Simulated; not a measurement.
**ZnCl2 (I-42d):Te_Cl, thermodynamic levels from a 72-atom cell**

Wanted: the transition levels of a substitutional impurity in ZnCl2 (I-42d), from a cell of 72 host atoms with 1 Cl taken out and 1 Te put in.

Program: an electronic-structure code. Level of theory: place-levels on PBEsol runs: charge-transition levels and formation energies with image-charge correction and potential alignment at the atomic sites. Results are calculated unless marked as measured.

## 1. Set-up

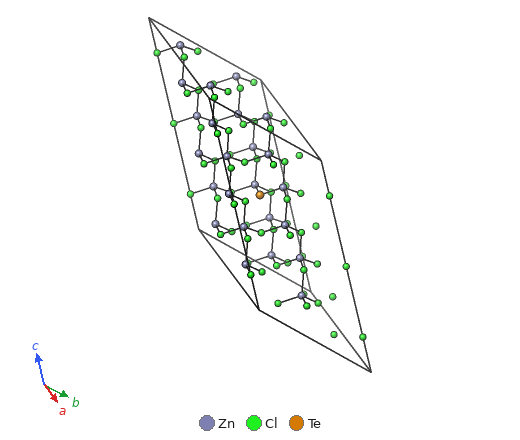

The starting structure, seen from a free direction (zinc blue, chlorine green, tellurium orange). Bonds to atoms that aren't drawn are left out. Some periodic images of atoms are drawn too.

The cell holds 72 atoms: 24 Zn, 47 Cl and 1 Te. Cell: a = 12.697 Å, b = 12.697 Å, c = 19.045 Å, α = 127.7°, β = 127.7°, γ = 77.2°. It derives from ZnCl2 (space group I-42d). Nearest the centre at fractional (0.188, 0.448, 0.341): Te11 at 0.00 Å, Zn26 at 2.27 Å, Zn25 at 2.27 Å, Cl27 at 3.65 Å, Cl63 at 3.65 Å, Cl42 at 3.65 Å, Cl30 at 3.65 Å, Cl28 at 3.79 Å.

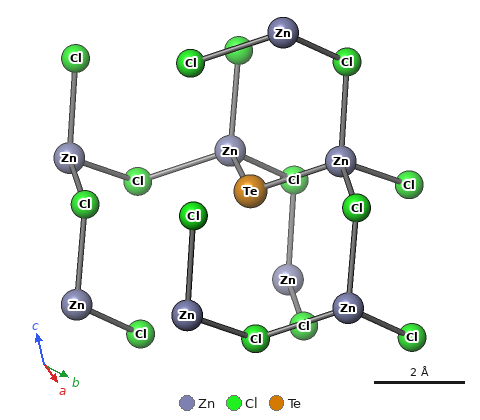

The atoms within 5 Å of the centre.

Screening for the image-charge correction: ε∞ = (2.95, 2.95, 3.06), ε0 = (4.67, 4.67, 6.19), computed on the host (DFPT, PBEsol).

The cell's shortest repeat is 12.7 Å.

## 2. Charge states

Levels follow from differences of total energies between charge states, each relaxed by itself.

Each atom starts 0.05 Å or so off its site in a random direction. Forces are taken at one point at (¼, ¼, ¼). The cell holds 1 electron more than the neutral one, with a uniform background that keeps it neutral on the whole.

One state's input; the others differ in charge, spin, start and seed, and in occupations where the table says so.

qm1.relax/input.yaml reads:

```yaml
crystal:
  lattice:
    - [-5.59994507, 5.59994507, 9.92403999]
    - [5.59994507, -5.59994507, 9.92403999]
    - [8.3999176, 8.3999176, -14.88605998]
  atoms:
    - { symbol: Zn, position: [0.375, 0.125, 0.16666667] }
    - { symbol: Zn, position: [0.0, 0.0, 0.0] }
    - { symbol: Cl, position: [0.05164245, 0.0625, 0.1594283] }
    - { symbol: Cl, position: [0.4375, 0.17664245, 0.32609497] }
[... 1 atom line left out ...]
    - { symbol: Cl, position: [0.32335755, 0.3125, 0.17390503] }
[... 4 atom lines left out ...]
    - { symbol: Te, position: [0.1875, 0.44835755, 0.3405717] }
    - { symbol: Cl, position: [0.32335755, 0.3125, 0.50723837] }
[... 8 atom lines left out ...]
    - { symbol: Cl, position: [0.05164245, 0.5625, 0.1594283] }
[... 3 atom lines left out ...]
    - { symbol: Zn, position: [0.375, 0.625, 0.5] }
    - { symbol: Zn, position: [0.0, 0.5, 0.33333333] }
    - { symbol: Cl, position: [0.05164245, 0.5625, 0.49276163] }
    - { symbol: Cl, position: [0.4375, 0.67664245, 0.6594283] }
[... 1 atom line left out ...]
    - { symbol: Cl, position: [0.32335755, 0.8125, 0.50723837] }
[... 6 atom lines left out ...]
    - { symbol: Zn, position: [0.875, 0.125, 0.16666667] }
[... 4 atom lines left out ...]
    - { symbol: Cl, position: [0.82335755, 0.3125, 0.17390503] }
[... 9 atom lines left out ...]
    - { symbol: Cl, position: [0.9375, 0.17664245, 0.99276163] }
[... 2 atom lines left out ...]
    - { symbol: Zn, position: [0.875, 0.625, 0.16666667] }
[... 2 atom lines left out ...]
    - { symbol: Cl, position: [0.9375, 0.67664245, 0.32609497] }
[... 3 atom lines left out ...]
    - { symbol: Zn, position: [0.5, 0.5, 0.33333333] }
    - { symbol: Cl, position: [0.55164245, 0.5625, 0.49276163] }
[... 4 atom lines left out ...]
    - { symbol: Zn, position: [0.5, 0.5, 0.66666667] }
[... 3 atom lines left out ...]
    - { symbol: Cl, position: [0.82335755, 0.8125, 0.8405717] }
  host:
    repeats: [2, 2, 3]
    atoms:
      - { symbol: Zn, position: [0.75, 0.25, 0.5] }
      - { symbol: Zn, position: [0.0, 0.0, 0.0] }
      - { symbol: Cl, position: [0.1032849, 0.125, 0.4782849] }
      - { symbol: Cl, position: [0.875, 0.3532849, 0.9782849] }
      - { symbol: Cl, position: [0.375, 0.8967151, 0.0217151] }
      - { symbol: Cl, position: [0.6467151, 0.625, 0.5217151] }
total_charge: -1
basis:
  ecutwfc: 420
  xc_grid: 2
hamiltonian:
  xc: pbesol
kpoints:
  mp_grid: { grid: [1, 1, 1], shift: [0.25, 0.25, 0.25] }
scf:
  occupations: { method: fixed }
  max_iter: 100
output:
  forces: true
  charged_corrections:
    epsilon: [2.95, 2.95, 3.06]
    static_epsilon: [4.67, 4.67, 6.19]
    defect_position: [0.1875, 0.446186, 0.339124]
relax:
  f_tol: 0.03
  max_steps: 80
  random_displacement: { amplitude: 0.05, seed: 3609 }
checkpoint:
  write: "../qm1.relax.run"
  compress: false
  write_wavefunctions: true
  write_every: 100000
```

Run with:

```console
$ dft run input.yaml --threads 4 --pin off --max-ram 6594MiB --backend cpu --events-out ev --progress --plain --runs-dir out
```

The run of this state that the levels use, under PBEsol:

qm1.point/input.yaml reads:

```yaml
crystal:
  checkpoint: "../qm1.relax.run"
  host: checkpoint
total_charge: -1
basis:
  ecutwfc: 420
  xc_grid: 2
hamiltonian:
  xc: pbesol
kpoints:
  mp_grid: { grid: [1, 1, 1], shift: [0.25, 0.25, 0.25] }
scf:
  occupations: { method: fixed }
  max_iter: 100
output:
  forces: true
  eigenvalues: true
  charged_corrections:
    epsilon: [2.95, 2.95, 3.06]
    static_epsilon: [4.67, 4.67, 6.19]
    defect_position: [0.1875, 0.446186, 0.339124]
  eigenstates: { localisation: true }
  populations: true
  band_densities: [{ bands: [v1, v1] }, { bands: [c1, c1] }]
  write_density: true
  write_potential: true
  volumetric_format: npy
  elf: true
checkpoint:
  read: "../qm1.relax.run"
  write: "../qm1.point.run"
  compress: false
  write_wavefunctions: false
  write_every: 100000
```

Relaxations under PBEsol at one point at (¼, ¼, ¼); times on 4 threads of Arm Neoverse V2, shared host:

```
charge  moment (μB)  occupations    outcome  steps  largest displacement against the far atoms (Å)     time
    −1            0        fixed  converged      8                                            0.54  5.2 min
     0            1        fixed  converged      7                                            0.48   10 min
```

Single points under PBEsol at one point at (¼, ¼, ¼); times on 4 threads of Arm Neoverse V2, shared host:

```
charge  moment (μB)  occupations    outcome     time
    −1            0        fixed  converged     48 s
     0            1        fixed  converged  1.8 min
```

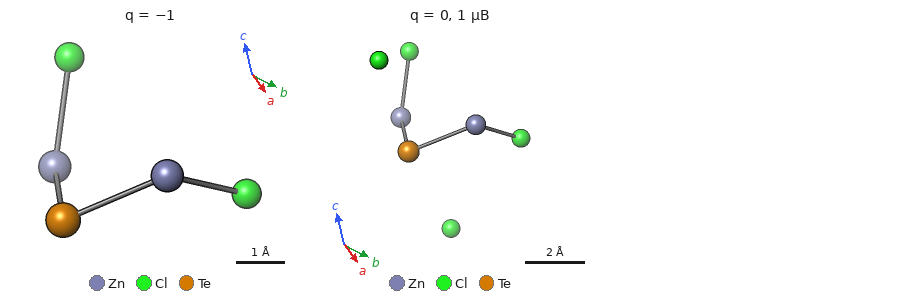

The structures near the centre after relaxation with PBEsol, by charge. Bonds to atoms that aren't drawn are left out.

Distances (Å) from Te11 to the nearest atoms after relaxation with PBEsol:

```
charge  moment (μB)       1.       2.       3.       4.       5.       6.
    −1            0  Zn 2.46  Zn 2.46  Cl 3.67  Cl 3.69  Cl 3.76  Cl 3.80
     0            1  Zn 2.55  Zn 2.55  Cl 3.56  Cl 3.60  Cl 3.78  Cl 3.79
```

## 3. place-levels, PBEsol

A charged cell interacts with its images and the background, and its potential has another zero than the host's. place-levels removes the first by a point-charge model, screened by the static dielectric constant since the ions have relaxed around the charge, and the second by comparing potentials at atoms far from the defect.

The host is a run of the defect-free crystal in the same cutoffs, grids and k-points, so that basis and sampling errors cancel in part in the differences. The host is run in a cell of 18 atoms on a matching mesh. Its band edges are searched through the zone by a band path, so the gap is smaller than, or equal to, that on the mesh. Chemical potentials are energies per atom of Cl (Cl2 molecule) and Te (trigonal tellurium), run with the same functional and cutoff.

levels.point.yaml reads:

```yaml
host:
  run: host.point.run
states: [qm1.point.run, q0_M1.point.run]
geometry_from:
  qm1.point.run: qm1.relax.run
  q0_M1.point.run: q0_M1.relax.run
  host.point.run: host.relax.run
chemical_potentials:
  Cl:
    energy: -1060.711994
    dataset: "<sha256 of the dataset>"
  Te:
    energy: -6901.512744
    dataset: <sha256 of the dataset>
```

Run with:

```console
$ dft place-levels levels.point.yaml -- --threads 4 --pin off --max-ram 6594MiB
```

Numbers of over 12 decimals in the logs are rounded to 6 here.

The program printed:

```text
(0/-1) 2.518 eV above the valence edge, 1.547 eV under the conduction edge
formation energy of charge 0: +2.621 eV with the Fermi level at the valence edge
formation energy of charge -1: +5.139 eV with the Fermi level at the valence edge
  edges by pbesol, gap 4.065 eV; the host is sampled to repeats of 15.84 Å
  the defect's cells are sampled to repeats of 15.84 Å, like sampling
  charge 0: +0.002 eV for its dipole among its images, +0.000 omitted
  charge -1: -135575.7924 eV with its correction of +0.176 eV, at epsilon [4.67, 4.67, 6.19], aligned at sites: +0.1491 eV, mean over 39 atomic sites at or beyond 6.35 Å from the host's site at [0.1875, 0.4484, 0.3406] by the defect at [0.1875, 0.4462, [...]
  of states[1] (q0_M1.point.run): its displacements don't fall off away from the defect: farther atoms stand 0.031 Å off the host's places. [...]
  of states[0] (qm1.point.run): how wide its charge is, is not read beside other atoms or cores, and a band state would take no correction. [...]
```

Wall time 0.14 s (4 threads of Arm Neoverse V2, shared host).

Levels between the charges placed, in eV above the valence top:

```
        gap (eV)  (0/−1)
PBEsol      4.07    2.52
```

Corrections by state:

```
charge  moment (μB)  image terms and alignment (eV)  band filling (eV)                               ε used  over the lowest of its charge, as the program ranks them, band filling apart (eV)
     0          1.0                           0.002                  -                                    -                                                                              0.000
    −1          0.0                           0.176                  -  principal values (4.67, 4.67, 6.19)                                                                              0.000
```

From the program's caveats on the states, each cut to its opening words:

- charge 0 (1 μB): its displacements don't fall off away from the defect: farther atoms stand 0.031 Å off the host's places
- charge −1: how wide its charge is, is not read beside other atoms or cores, and a band state would take no correction
- charge −1: its displacements don't fall off away from the defect: farther atoms stand 0.05 Å off the host's places

The host's formation energy from the elements is -1.186 eV per atom; it sets how far the chemical potentials can move.

Limit set by the element alone; other compounds of these elements are not counted. Chemical potentials from the elements' reference states: Cl 0.00 eV, Zn -3.56 eV, Te 0.00 eV. Formation energies (Cl-rich), with the Fermi level at the valence top and at the conduction bottom (gap 4.07 eV):

```
charge  at valence top (eV)  at conduction bottom (eV)  correction included (eV)
     0                 2.62                       2.62                      0.00
    −1                 5.14                       1.07                      0.18
```

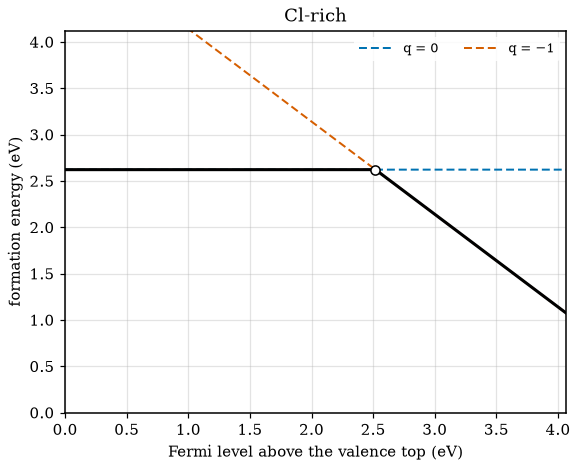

Formation energy against Fermi level; the thick line follows the lowest charge state and circles mark the transition levels.

Limit set by the element alone; other compounds of these elements are not counted. Chemical potentials from the elements' reference states: Zn 0.00 eV, Cl -1.78 eV, Te 0.00 eV. Formation energies (Zn-rich), with the Fermi level at the valence top and at the conduction bottom (gap 4.07 eV):

```
charge  at valence top (eV)  at conduction bottom (eV)  correction included (eV)
     0                 0.84                       0.84                      0.00
    −1                 3.36                      -0.70                      0.18
```

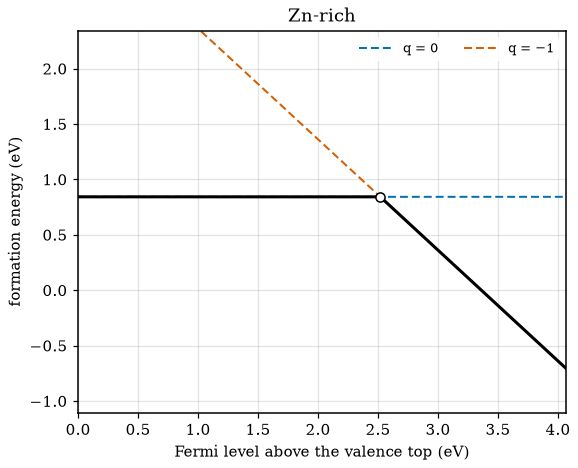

Formation energy against Fermi level; the thick line follows the lowest charge state and circles mark the transition levels.

The charge transition levels (eV, zero at the valence-band top of the host):

```
       conduction bottom  valence top
Te_Cl               4.07         0.00
```

```
        level  energy (eV)
Te_Cl  (0/−1)         2.52
```

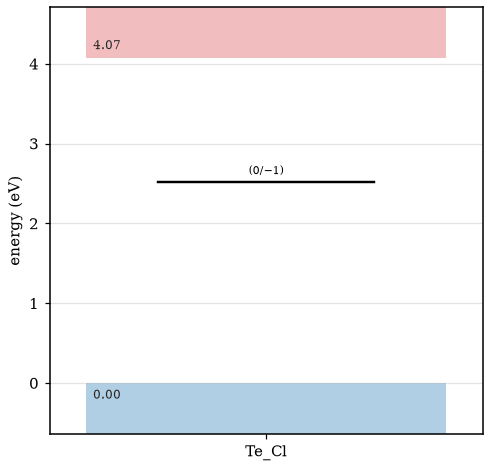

Charge transition levels. Shaded: valence and conduction bands.

## 4. What came out

```
gap of the host                                                          : 4.07 eV (PBEsol)
level (0/minus 1)                                                        : 2.52 eV above the valence top
lowest of the charges placed, just above the valence top (0.02 eV)       : 0
lowest of the charges placed, just below the conduction bottom (0.02 eV) : −1
lowest formation energy at mid-gap of the charges run, Cl-rich           : 2.62 eV
lowest formation energy at mid-gap of the charges run, Zn-rich           : 0.84 eV
```

What this shows: Of the charges placed (−1 and 0), the lowest changes at 2.52 eV (0/−1) above the valence top, in a gap of 4.07 eV. Charges above 0 and below −1 were not placed, so these runs say nothing of levels that involve them. States placed: 0 at 1 μB; −1 at 0 μB. Other spin states or structures, where not listed, weren't placed. Te is taken at its element; compounds, which aren't counted here, bound the chemical potentials and would shift these formation energies. Limits: one k-point off the zone centre stands for the whole zone; PBEsol makes the gap too small and tends to spread out bound carriers; where a gas molecule sets a chemical potential or the host's formation energy, its binding is uncorrected; spin–orbit coupling, which can matter with heavy atoms, is left out.

[Logs are printed without paths, hosts, clocks, repeated set-up lines and the standing remarks that a program may print on its own settings, such as how far it seeks lower states.]

[Hosts, paths, dates, database ids (printed as entryN), source tags and the programs' standing remarks are cut or masked in the printed files.]

[Where a table of states has a column of steps, it counts the stored structures, which are thinned; the runs took as many ionic steps or more.]

[A defect's name tells the site on which it was built; relaxed atoms can leave that site.]

[For some hosts the program warned that the k-mesh of the response run may be too coarse for force constants and the static dielectric constant; such warnings are not shown here.]
